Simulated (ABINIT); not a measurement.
# Ta (Im-3m): electron-phonon coupling

Aim: phonons of metallic Ta (Im-3m) and how strongly they couple to the electrons.

Program: ABINIT 10.8.3. Level of theory: DFT LDA, scalar-relativistic, plane waves, PseudoDojo norm-conserving pseudopotentials. Results are calculated unless marked as measured.

### Step 1. Starting point

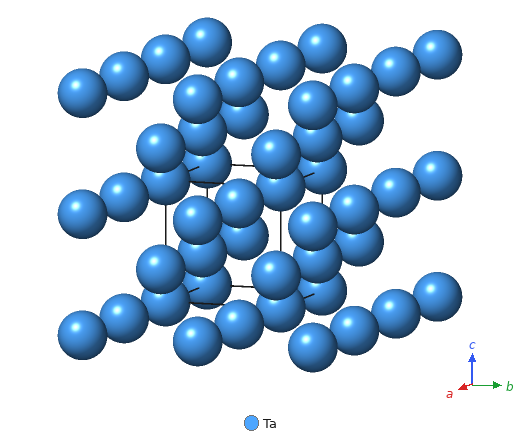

The cell as given, slightly off an axis (tantalum blue). 3×2×2 cells are drawn. This picture shows the conventional cell, with its axes. Some periodic images of atoms are drawn too.

### Step 2. A probe with smearing

A first run with smearing and empty bands tells whether the crystal has a gap, which decides between fixed occupations and smearing later on.

Contents of probe.abi:

```
# ground state
tolvrs 1.0d-08
prtden 1
prtwf 1

# basis, mesh and filling
ecut 25.0
ngkpt 8 8 8
nshiftk 1
shiftk 0.0 0.0 0.0
istwfk *1
occopt 7
tsmear 0.005
nband 12
nstep 100
diemac 9.0
prtebands 0
prtgsr 0

# cell and atoms
acell 3*1.0 Angstrom
rprim 
    -1.65128 1.65128 1.65128
    1.65128 -1.65128 1.65128
    1.65128 1.65128 -1.65128
ntypat 1
znucl 73
natom 1
typat 1
xred 
    0.0 0.0 0.0
pp_dirpath "./pseudo"
pseudos "Ta.upf"
```

Command:

```sh
> OMP_NUM_THREADS=1 mpirun -n 4 abinit probe.abi > probe.log
```

Numbers of over 12 decimals in the logs are rounded to 6 here.

probe.abo, the main output file:

```text
[banners, grids, parts of the stress and lines that vanish by symmetry left out]
- input  file    -> probe.abi
- output file    -> probe.abo
- root for input  files -> probei
[...]
Symmetries : space group Im -3 m (#229); Bravais cI (body-center cubic)
[...]
mpw =         736          nfft =       19683          nkpt =          29
[...]
== DATASET  1 ==================================================================
[...]
cutoff_energies: {ecut:  25.0, pawecutdg:  -1.0, }
[...]
ETOT  1  -65.145773077615    -6.515E+01 3.067E-01 1.295E+01
 ETOT  2  -65.163595757532    -1.782E-02 6.451E-03 1.215E+00
 ETOT  3  -65.163922560331    -3.268E-04 3.255E-03 6.068E-04
 ETOT  4  -65.163922923265    -3.629E-07 8.999E-04 1.846E-06
 ETOT  5  -65.163922923720    -4.552E-10 1.406E-03 2.609E-09
 At SCF step    5       vres2   =  2.61E-09 < tolvrs=  1.00E-08 =>converged.
[...]
sigma(1 1)=  4.23842342E-04  sigma(3 2)=  0.00000000E+00
  sigma(2 2)=  4.23842342E-04  sigma(3 1)=  0.00000000E+00
  sigma(3 3)=  4.23842342E-04  sigma(2 1)=  0.00000000E+00
[...]
convergence: {deltae: -4.552E-10, res2:  2.609E-09, residm:  1.406E-03, diffor: null, }
etotal    :  -6.51639229E+01
[...]
sigma(1 1)=  4.23842342E-04  sigma(3 2)=  0.00000000E+00
  sigma(2 2)=  4.23842342E-04  sigma(3 1)=  0.00000000E+00
  sigma(3 3)=  4.23842342E-04  sigma(2 1)=  0.00000000E+00
[...]
- sigma(1 1)=  1.24698722E+01  sigma(3 2)=  0.00000000E+00
- sigma(2 2)=  1.24698722E+01  sigma(3 1)=  0.00000000E+00
- sigma(3 3)=  1.24698722E+01  sigma(2 1)=  0.00000000E+00
[...]
fcart     -0.0000000000E+00 -0.0000000000E+00 -0.0000000000E+00
           strten      4.2384234209E-04  4.2384234209E-04  4.2384234209E-04
================================================================================

[key lines of the parts left out:]
pressure_GPa:  -1.2470E+01
```

Wall time 3.4 s (4 MPI ranks of Intel Xeon Platinum 8375C at 2.90GHz (Ice Lake), shared host).

This step gave:

```
volume per atom   : 18.01 Å³
pressure          : -12.47 GPa
gap on the k-mesh : 0 eV
```

No gap opens on this mesh, so smearing is kept; the printed pressure holds the stress of the finite basis too.

### Step 3. Relaxation

The harmonic expansion needs vanishing forces, and a free crystal bears no stress, so cell and atoms are brought to rest. Stress is more sensitive to the basis than forces are: the last 3 Ha under the cutoff are smoothed with ecutsm, and the cutoff is raised above that of the later runs.

Contents of relax.abi:

```
# relaxation
ionmov 2
optcell 2
dilatmx 1.08
ntime 40
tolmxf 1.0d-05
tolvrs 1.0d-14
prtwf 0
prtden 0
chksymtnons 0

# basis, mesh and filling
ecut 32.0
ecutsm 3.0
ngkpt 12 12 12
nshiftk 1
shiftk 0.0 0.0 0.0
istwfk *1
occopt 7
tsmear 0.01
nband 12
nstep 100
diemac 1000000.0
prtebands 0
prtgsr 0

# cell and atoms
acell 3*1.0 Angstrom
rprim 
    -1.65128 1.65128 1.65128
    1.65128 -1.65128 1.65128
    1.65128 1.65128 -1.65128
ntypat 1
znucl 73
natom 1
typat 1
xred 
    0.0 0.0 0.0
pp_dirpath "./pseudo"
pseudos "Ta.upf"
```

Command:

```sh
> OMP_NUM_THREADS=1 mpirun -n 4 abinit relax.abi > relax.log
```

relax.abo, the main output file:

```text
[banners, grids, parts of the stress and lines that vanish by symmetry left out]
- input  file    -> relax.abi
- output file    -> relax.abo
- root for input  files -> relaxi
[...]
Symmetries : space group Im -3 m (#229); Bravais cI (body-center cubic)
[...]
mpw =        1345          nfft =       27000          nkpt =          72
[...]
== DATASET  1 ==================================================================
[...]
cutoff_energies: {ecut:  32.0, pawecutdg:  -1.0, }
[...]
ETOT  1  -65.145550341112    -6.515E+01 1.782E-01 1.878E+01
 ETOT  2  -65.163473981575    -1.792E-02 1.294E-02 1.322E+00
 ETOT  3  -65.163736559208    -2.626E-04 3.603E-03 5.483E-04
 ETOT  4  -65.163736756913    -1.977E-07 4.112E-03 1.580E-06
 ETOT  5  -65.163736757210    -2.975E-10 8.599E-04 1.266E-08
[...]
At SCF step    8       vres2   =  1.83E-16 < tolvrs=  1.00E-14 =>converged.
[...]
sigma(1 1)=  3.53572562E-04  sigma(3 2)=  0.00000000E+00
  sigma(2 2)=  3.53572562E-04  sigma(3 1)=  0.00000000E+00
  sigma(3 3)=  3.53572562E-04  sigma(2 1)=  0.00000000E+00
[...]
convergence: {deltae:  7.248E-13, res2:  1.831E-16, residm:  3.228E-04, diffor: null, }
etotal    :  -6.51637368E+01
[...]
ETOT  1  -65.162523587363    -6.516E+01 1.313E-02 1.220E+01
[...]
At SCF step    8       vres2   =  5.00E-17 < tolvrs=  1.00E-14 =>converged.
[...]
sigma(1 1)=  1.55089420E-04  sigma(3 2)=  0.00000000E+00
  sigma(2 2)=  1.55089420E-04  sigma(3 1)=  0.00000000E+00
  sigma(3 3)=  1.55089420E-04  sigma(2 1)=  0.00000000E+00
[...]
convergence: {deltae: -4.547E-13, res2:  5.004E-17, residm:  6.561E-05, diffor: null, }
etotal    :  -6.51647200E+01
[...]
ETOT  1  -65.163793938465    -6.516E+01 1.577E+01 6.442E+00
[...]
At SCF step    7       vres2   =  8.85E-15 < tolvrs=  1.00E-14 =>converged.
[...]
sigma(1 1)= -1.00813959E-05  sigma(3 2)=  0.00000000E+00
  sigma(2 2)= -1.00813959E-05  sigma(3 1)=  0.00000000E+00
  sigma(3 3)= -1.00813959E-05  sigma(2 1)=  0.00000000E+00
[...]
convergence: {deltae: -6.253E-13, res2:  8.849E-15, residm:  3.050E-05, diffor: null, }
etotal    :  -6.51649257E+01
[...]
ETOT  1  -65.164922447500    -6.516E+01 2.065E-05 2.304E-02
[...]
At SCF step    7       vres2   =  4.58E-17 < tolvrs=  1.00E-14 =>converged.
[...]
sigma(1 1)=  2.58865476E-07  sigma(3 2)=  0.00000000E+00
  sigma(2 2)=  2.58865476E-07  sigma(3 1)=  0.00000000E+00
  sigma(3 3)=  2.58865476E-07  sigma(2 1)=  0.00000000E+00
[...]
convergence: {deltae: -6.111E-13, res2:  4.578E-17, residm:  2.021E-05, diffor: null, }
etotal    :  -6.51649265E+01
[...]
ETOT  1  -65.164926480271    -6.516E+01 2.122E-05 1.448E-05
[...]
ETOT  5  -65.164926482806    -3.126E-13 1.237E-05 1.362E-14
 ETOT  6  -65.164926482806    -7.105E-14 2.278E-05 1.406E-17
 At SCF step    6       vres2   =  1.41E-17 < tolvrs=  1.00E-14 =>converged.
[...]
sigma(1 1)=  4.15929045E-10  sigma(3 2)=  0.00000000E+00
  sigma(2 2)=  4.15929052E-10  sigma(3 1)=  0.00000000E+00
  sigma(3 3)=  4.15929041E-10  sigma(2 1)=  0.00000000E+00
[...]
convergence: {deltae: -7.105E-14, res2:  1.406E-17, residm:  2.278E-05, diffor: null, }
etotal    :  -6.51649265E+01
[...]
At Broyd/MD step   5, gradients are converged :
[...]
sigma(1 1)=  4.15929045E-10  sigma(3 2)=  0.00000000E+00
  sigma(2 2)=  4.15929052E-10  sigma(3 1)=  0.00000000E+00
  sigma(3 3)=  4.15929041E-10  sigma(2 1)=  0.00000000E+00
[...]
- sigma(1 1)=  1.22370550E-05  sigma(3 2)=  0.00000000E+00
- sigma(2 2)=  1.22370552E-05  sigma(3 1)=  0.00000000E+00
- sigma(3 3)=  1.22370549E-05  sigma(2 1)=  0.00000000E+00
[...]
fcart     -0.0000000000E+00 -0.0000000000E+00 -0.0000000000E+00
           strten      4.1592904468E-10  4.1592905162E-10  4.1592904121E-10
================================================================================

[key lines of the parts left out:]
pressure_GPa:  -1.2237E-05
Total energy (etotal) [Ha]= -6.51649264828058E+01
```

Elapsed: 34 s, on 4 MPI ranks.

Relaxation path:

```tsv
step	energy less that of the first step (eV)	largest force (eV/Å)	volume (Å³)
1	0.0000	0.0000	18.01
2	-0.0268	0.0000	17.44
3	-0.0324	0.0000	17.03
4	-0.0324	0.0000	17.06
5	-0.0324	0.0000	17.06
```

```tsv
conventional cell, symmetrised	before	after	change
a (Å)	3.303	3.243	-1.8 %
b (Å)	3.303	3.243	-1.8 %
c (Å)	3.303	3.243	-1.8 %
volume (Å³/atom)	18.01	17.06	-5.3 %
```

Final coordinates:

```cif
data_structure
_symmetry_space_group_name_H-M 'P 1'
_symmetry_Int_Tables_number 1
_cell_length_a 2.8087
_cell_length_b 2.8087
_cell_length_c 2.8087
_cell_angle_alpha 109.471
_cell_angle_beta 109.471
_cell_angle_gamma 109.471
_cell_volume 17.06
loop_
_atom_site_label
_atom_site_type_symbol
_atom_site_fract_x
_atom_site_fract_y
_atom_site_fract_z
_atom_site_occupancy
Ta1 Ta 0.00000 0.00000 0.00000 1
```

Read from the output:

```
volume per atom : 17.06 Å³
pressure        : -1.22e-5 GPa
```

The volume changes by -5.3 % in this run and stands -5.3 % from the first cell.

### Step 4. Self-consistent run for the response

First-order wavefunctions inherit every error of the ground state, hence the very tight tolvrs. Smearing stays on, as the first look found no gap above 0.3 eV.

Contents of gs.abi:

```
# ground state
tolvrs 1.0d-16
prtden 1
prtwf 1

# basis, mesh and filling
ecut 25.0
ngkpt 12 12 12
nshiftk 1
shiftk 0.0 0.0 0.0
istwfk *1
occopt 7
tsmear 0.01
nband 12
nstep 100
diemac 1000000.0
prtebands 0
prtgsr 0

# cell and atoms
acell 3*1.0 Angstrom
rprim 
    -1.621580444 1.621580444 1.621580444
    1.621580444 -1.621580444 1.621580444
    1.621580444 1.621580444 -1.621580444
ntypat 1
znucl 73
natom 1
typat 1
xred 
    0.0 0.0 0.0
pp_dirpath "./pseudo"
pseudos "Ta.upf"
```

Command:

```sh
> OMP_NUM_THREADS=1 mpirun -n 4 abinit gs.abi > gs.log
```

gs.abo, the main output file:

```text
[banners, grids, parts of the stress and lines that vanish by symmetry left out]
- input  file    -> gs.abi
- output file    -> gs.abo
- root for input  files -> gsi
[...]
Symmetries : space group Im -3 m (#229); Bravais cI (body-center cubic)
[...]
mpw =         712          nfft =       13824          nkpt =          72
[...]
== DATASET  1 ==================================================================
[...]
cutoff_energies: {ecut:  25.0, pawecutdg:  -1.0, }
[...]
ETOT  1  -65.148010957076    -6.515E+01 1.332E-01 8.530E+00
 ETOT  2  -65.164539971751    -1.653E-02 6.289E-02 5.881E-01
 ETOT  3  -65.164760745122    -2.208E-04 1.811E-03 3.427E-04
 ETOT  4  -65.164760966831    -2.217E-07 3.756E-03 1.966E-06
 ETOT  5  -65.164760967524    -6.926E-10 8.468E-04 3.658E-09
 ETOT  6  -65.164760967525    -6.111E-13 1.242E-03 1.182E-11
 ETOT  7  -65.164760967524     4.263E-13 8.257E-04 8.964E-14
 ETOT  8  -65.164760967525    -6.537E-13 3.936E-04 7.404E-17
 At SCF step    8       vres2   =  7.40E-17 < tolvrs=  1.00E-16 =>converged.
[...]
sigma(1 1)=  1.99221479E-05  sigma(3 2)=  0.00000000E+00
  sigma(2 2)=  1.99221479E-05  sigma(3 1)=  0.00000000E+00
  sigma(3 3)=  1.99221479E-05  sigma(2 1)=  0.00000000E+00
[...]
convergence: {deltae: -6.537E-13, res2:  7.404E-17, residm:  3.936E-04, diffor: null, }
etotal    :  -6.51647610E+01
[...]
sigma(1 1)=  1.99221479E-05  sigma(3 2)=  0.00000000E+00
  sigma(2 2)=  1.99221479E-05  sigma(3 1)=  0.00000000E+00
  sigma(3 3)=  1.99221479E-05  sigma(2 1)=  0.00000000E+00
[...]
- sigma(1 1)=  5.86129827E-01  sigma(3 2)=  0.00000000E+00
- sigma(2 2)=  5.86129827E-01  sigma(3 1)=  0.00000000E+00
- sigma(3 3)=  5.86129827E-01  sigma(2 1)=  0.00000000E+00
[...]
fcart     -0.0000000000E+00 -0.0000000000E+00 -0.0000000000E+00
           strten      1.9922147878E-05  1.9922147878E-05  1.9922147878E-05
================================================================================

[key lines of the parts left out:]
pressure_GPa:  -5.8613E-01
```

The job ended after 6.5 s (4 MPI ranks).

Numbers from this step:

```yaml
pressure: -0.5861 GPa
```

The cell stands at -0.59 GPa: the relaxation ran with a smoothed and higher cutoff, and the difference is a stress of the finite basis.

[end of part 1 of 5]

[Host names and launcher messages were left out of these logs when they were recorded.]

[Logs are printed without paths, hosts, clocks, repeated set-up lines and the standing remarks that a program may print on its own settings, such as how far it seeks lower states.]

[Hosts, paths, dates, database ids (printed as entryN), source tags and the programs' standing remarks are cut or masked in the printed files.]
